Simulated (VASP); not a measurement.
# C: density of states

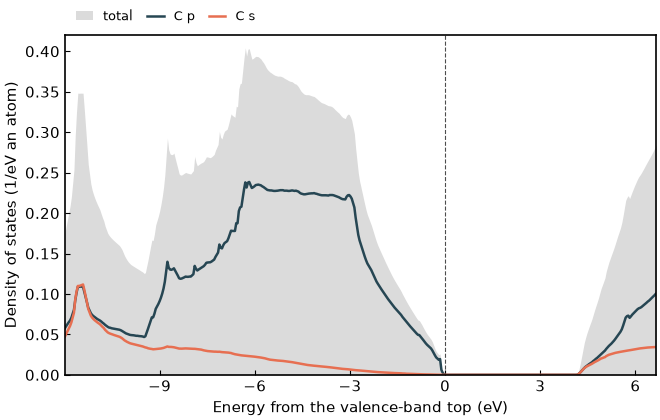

Diamond (C) in the cubic space group Fd3̄m, with a = 3.559 Å. Computed with PBE-D3(BJ) in VASP (19 × 19 × 19 k-points). The cell was relaxed with PBE-D3(BJ). Zero is the top of the valence band.

Between 0 and 4.14 eV the mesh has no states: that is the gap. PBE as a rule gives too small a gap, so the measured one is probably larger. What lies between the atoms' spheres is in the total alone.

Measured cost: 30 s on 2 MPI ranks of AMD EPYC 7R43 (Zen 3), shared host (VASP, SCF and DOS, PBE+D3(BJ), C, 2 atoms, k-mesh 19×19×19, cutoff 520 eV).
